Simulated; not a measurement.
**A series of single points on CoO**

System: CoO (I4/mmm, 2 atoms in the cell).
Method: DFT, LDA, PAW with the program's default frozen-core files, scalar-relativistic, spin-polarised.

The 5 runs differ only in the geometry, by an even scaling of the cell at fixed fractional positions. The structure derives from an entry of the Crystallography Open Database.

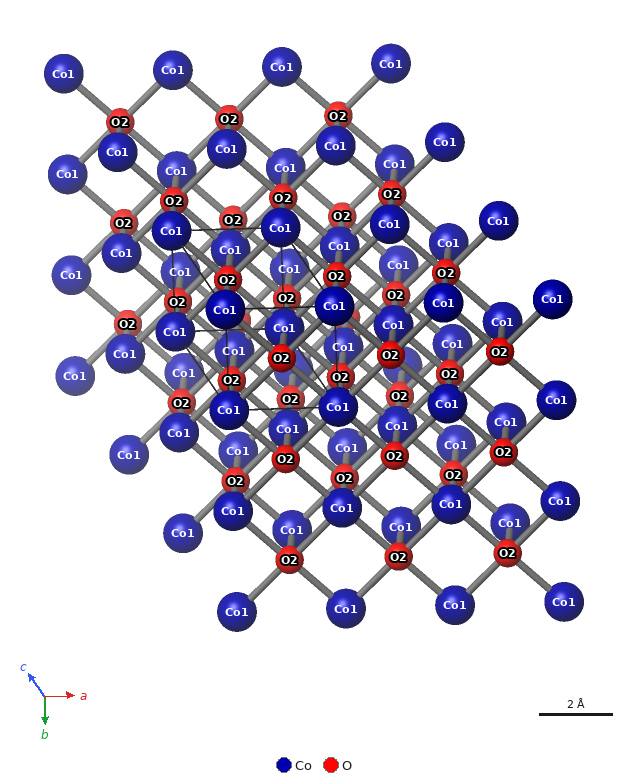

Figure 1. The structure of run 3 (ball-and-stick view of the cell of the calculation, repeated 3 × 3 × 3, seen at an oblique angle; atoms are numbered from 1 in the order of the input).

### Input of run 3
```yaml
crystal:
  lattice:
    - [-1.513010157, 1.513010157, 2.1142508367]
    - [1.513010157, -1.513010157, 2.1142508367]
    - [1.513010157, 1.513010157, -2.1142508367]
  atoms:
    - { symbol: Co, position: [0.0, 0.0, 0.0], spin: 2.0 }
    - { symbol: O, position: [0.5, 0.5, 0.0] }
magnetization:
  spin_polarized: true
kpoints:
  mp_grid: { grid: [13, 13, 15] }
scf:
  occupations: { method: fermi_dirac, width: 0.03 }
hamiltonian:
  xc: lda
  pseudopotentials: { kind: paw }
output:
  forces: true
  stress: true
  eigenvalues: true
  efg: { contact_densities: true }
```

Command:
```bash
dft run input.yaml --threads 1 --pin off --max-ram 3072MiB --backend cpu --events-out ev --progress --plain --runs-dir out
```

Run 2 differs from it as follows:
```diff
-    - [-1.513010157, 1.513010157, 2.1142508367]
-    - [1.513010157, -1.513010157, 2.1142508367]
-    - [1.513010157, 1.513010157, -2.1142508367]
+    - [-1.4953272836, 1.4953272836, 2.0895411348]
+    - [1.4953272836, -1.4953272836, 2.0895411348]
+    - [1.4953272836, 1.4953272836, -2.0895411348]
```

### Results, with one run withheld

| run | volume per atom (Å³) | free energy per atom, from the lowest run given (meV) | pressure (GPa) |
| --- | --- | --- | --- |
| 1 | 9.009 | 0.00 | −10.30 |
| 2 | 9.344 | ? | ? |
| 3 | 9.680 | 62.29 | −19.00 |
| 4 | 9.824 | 80.17 | −20.82 |
| 5 | 10.063 | 113.46 | −23.66 |

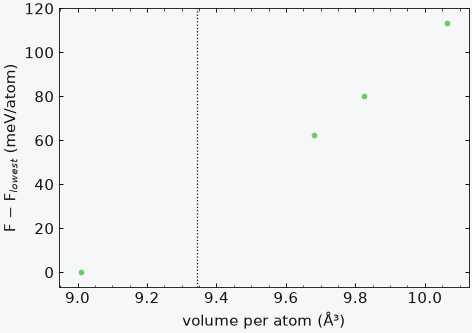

Figure 2. Free energy per atom of the runs given; the dotted line marks run 2.

What should run 2 give?

A quadratic polynomial in V^(−2/3) (the Birch–Murnaghan form), fitted to the 4 runs given, misses them by at most 0.14 meV per atom. With x = V^(−2/3) − 0.22092 Å⁻², it reads F = 56.295 − 7655.3 x + 2.0429e+05 x² (meV per atom). At run 2 it gives 26.03 meV per atom, and the run itself gives 27.00. The slope of the fit gives a pressure −dF/dV of −15.00 GPa there, and the run prints −14.90 GPa. The two needn't agree exactly: the fit is approximate, and the printed stress is taken on a finite basis. The fit has no minimum inside this range. So low a polynomial doesn't follow these energies more closely.

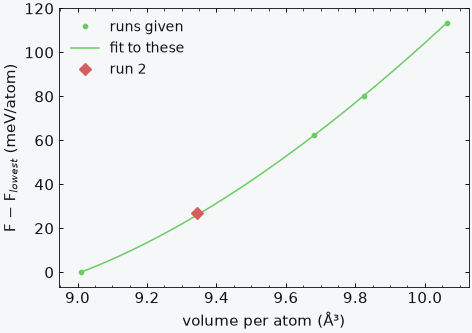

Figure 3. The fit and the withheld run.

### Output, shortened to warnings, some set-up lines, iterations and results (run 2)
```
Warning: crystal.symmetry: narrowed to the stabiliser of the k-point mesh — unitary ops 16 → 4; excluded 12 operations that carry a point of the 13×13×15 mesh (shift [0, 0, 0]) off the mesh (the run samples exactly the mesh kpoints.mp_grid names, as under crystal.symmetry.detect: false, and its converged state has the mesh's symmetry, not the crystal's; ε∞, the Born charges and the force …
Basis set: ecut = 420 eV, 339 PW (Γ)
Symmetry: 4 space group operations
k-points: 686 of 2535
Initial density: superposition of atomic densities (chi_scale 0.1, normalization cell, long waves kept (reshape's long-wave potential 0.00 eV rms))
[...]
SCF iter   1: F=—  HF=-5615.250909 eV  |F-HF|=—  |Δ(HF+E_count)|=         —  Δρ=1.20e-1 (↑9.26e-2 ↓1.20e-1)  dr2=6.32e0  dr2_m=6.77e-2  M=1.835 μB ∫|m|=1.835 μB  β_m=0.30  …
SCF iter   2: F=—  HF=-5616.029586 eV  |F-HF|=—  |Δ(HF+E_count)|=   7.79e-1  Δρ=6.99e-2 (↑6.99e-2 ↓5.45e-2)  dr2=6.18e-1  dr2_m=4.91e-1  M=2.398 μB ∫|m|=2.398 μB  β_m=0.35  …
SCF iter   3: F=—  HF=-5616.331336 eV  |F-HF|=—  |Δ(HF+E_count)|=   3.02e-1  Δρ=7.09e-2 (↑5.45e-2 ↓7.09e-2)  dr2=8.07e-2  dr2_m=6.19e-1  M=2.683 μB ∫|m|=2.684 μB  β_m=0.44  …
SCF iter   4: F=—  HF=-5616.253706 eV  |F-HF|=—  |Δ(HF+E_count)|=         —  Δρ=2.04e-2 (↑9.19e-3 ↓2.04e-2)  dr2=1.04e-1  dr2_m=1.11e-2  M=2.517 μB ∫|m|=2.522 μB  β_m=0.67  …
SCF iter   5: F=—  HF=-5616.315801 eV  |F-HF|=—  |Δ(HF+E_count)|=   6.21e-2  Δρ=3.72e-2 (↑2.83e-2 ↓3.72e-2)  dr2=1.50e-1  dr2_m=1.39e-1  M=2.792 μB ∫|m|=2.799 μB  β_m=0.41  …
[... 5 lines ...]
SCF iter  11: F=—  HF=-5616.348394 eV  |F-HF|=—  |Δ(HF+E_count)|=   1.68e-5  Δρ=2.76e-4 (↑2.53e-4 ↓2.76e-4)  dr2=7.87e-7  dr2_m=1.17e-5  M=2.750 μB ∫|m|=2.760 μB  β_m=0.79  …
SCF iter  12: F=—  HF=-5616.348393 eV  |F-HF|=—  |Δ(HF+E_count)|=   4.24e-7  Δρ=4.60e-5 (↑3.34e-5 ↓4.60e-5)  dr2=4.05e-8  dr2_m=2.54e-7  M=2.751 μB ∫|m|=2.761 μB  β_m=0.90  …
SCF iter  13: F=—  HF=-5616.348393 eV  |F-HF|=—  |Δ(HF+E_count)|=   3.00e-8  Δρ=3.13e-6 (↑3.13e-6 ↓2.57e-6)  dr2=8.49e-10  dr2_m=8.89e-10  M=2.751 μB ∫|m|=2.761 μB  β_m=0.83  …
SCF iter  14: F=-5616.348393 eV  HF=-5616.348393 eV  |F-HF|=2.04e-9  |Δ(HF+E_count)|=  4.67e-10  Δρ=4.23e-6 (↑2.31e-6 ↓4.23e-6)  dr2=2.44e-9  dr2_m=1.35e-9  M=2.751 μB …
SCF 1 converged in 14 iterations: F = -5616.348393 eV  dr2 = 2.44e-9
SCF converged after 14 iterations
Magnetization: 2.7511 μB (12.8755 up, 10.1245 down)
Absolute magnetization: 2.7609 μB (∫|ρ↑−ρ↓|, with the PAW one-centre terms)
Spin contamination: 0.0087 ħ² per cell (⟨S²⟩ above its minimum at these occupations)
Per-site moments (μB) at R_I (Å): [(2.3159925633968284, 0.8619357181050001), (0.30938489204091724, 0.8619357181050001)]
Free energy (F): -5616.348393 eV
Harris-Foulkes:  -5616.348393 eV  (|F-HF|=2.04e-9)
Internal energy: -5616.336344 eV  (E = F + TS)
E sigma→0 (E₀):  -5616.342369 eV
Entropy (-TS):   -0.012049 eV (-6.025 meV/atom)
Fermi energy:    14.233198 eV
--- Per-component energies (eV) ---
  E_band       = -295.996635
  E_kinetic    = 617.609143
  E_local      = -3387.257108  (includes V_loc(G=0)·N_el)
  E_nonlocal   = 520.210166
  E_hartree    = 1387.534512
  E_xc         = -226.042594
  E_vxc        = -292.520626  (∫ρ·V_xc dr)
  E_paw        = -1602.323561  (= ΣΔE_a)
  E_vpaw       = -529.111211  (= ΣTr[D̂ρ^β])
  E_aug_tail   = 0.002376  (compensation charges beyond the density's cutoff)
  E_ewald      = -2926.584449
  E_core_change = 0.515172  (= ΣΔE_core)
  E_smearing   = -0.012049  (= −TS)
  E_closure    = 0.000000  (closes the sum)
  Σ components = -5616.348393   (vs F -5616.348393, Δ=0.00e0)
--- Forces (eV/Å), atoms counted from 1 ---
  atom   1  Co    -0.00000000    -0.00000000    -0.00000000
  atom   2  O      0.00000000     0.00000000     0.00000000
  max |Σ_I F_I| component: 1.28e-29 eV/Å
--- Stress (GPa, compression-positive) ---
      -14.818495      -0.065633       0.000618
       -0.065633     -14.818495       0.000618
        0.000616       0.000616     -15.068473
  P = ⅓ Tr σ = -14.9018 GPa (-149.018 kbar)
--- PAW observables at the nuclei: V_zz in 10²¹ V/m², potentials from the cell's mean, atoms counted from 1 ---
  atom   1  Co V_zz =    +0.119619   η = 0.5201   by run symmetry: allowed
            electrostatic potential = -3387.853435 V   contact ρ = 114035.265893 e/Å³   contact ρ_s (e/Å³): all electrons -1.245124, valence +5.017948
  atom   2  O  V_zz =    +0.176859   η = 0.3413   by run symmetry: allowed
            electrostatic potential = -627.053371 V   contact ρ = 2125.686796 e/Å³   contact ρ_s (e/Å³): all electrons +2.781898, valence +3.274823
```

Warnings of the run: the k-point mesh lowers the symmetry that the run can use.

Timing: 5 timed runs behind this (inputs of 2 atoms) needed 32 to 39 s of wall time each (median 33 s), on one thread of Intel Xeon Platinum 8488C (Sapphire Rapids). The hosts were shared, so the times are rough. The program was a development build.
